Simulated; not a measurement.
# RbCl: how pressure changes the gap

RbCl (space group Pm3̄m, No. 221), a = 3.785 Å. The cell was relaxed at a row of set volumes; bands by the unnamed code with LDA.

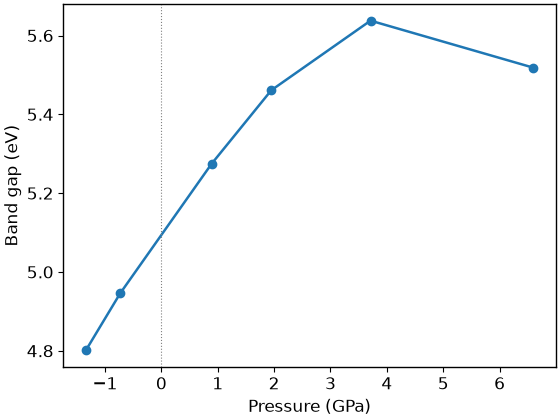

Near zero pressure the gap widens by about 203 meV/GPa. At 6.6 GPa it has come to 5.52 eV. Negative pressure stands for a crystal that is stretched. The gap itself is probably too small, as LDA gaps mostly are. This is not the usual form of RbCl, which has the space group Fm3̄m.

Unless a measurement is named, the values are calculated.

Measured cost of this study's runs, whether or not they are used above (unnamed code, LDA, RbCl, 2 atoms, cutoff 420 eV), all on 4 threads of Arm Neoverse V2, shared host:

| run | k-mesh | dense mesh | runs | wall time |
| --- | --- | --- | --- | --- |
| SCF | 4×4×4 | – | 1 | 0.78 s |
| cell relaxation | 6×6×6 | – | 3 | 0.66 to 1.6 s each |
| SCF | 6×6×6 | – | 6 | 0.33 to 0.43 s each |
| SCF, dense-mesh levels and bands, from a saved state | 6×6×6 | 12×12×12 | 3 | 1.1 s each |
| SCF and states at listed k-points, from a saved state | 6×6×6 | – | 6 | 1.5 to 1.9 s each |
| SCF, dense-mesh levels and bands, from a saved state | 6×6×6 | 14×14×14 | 3 | 1 to 1.3 s each |
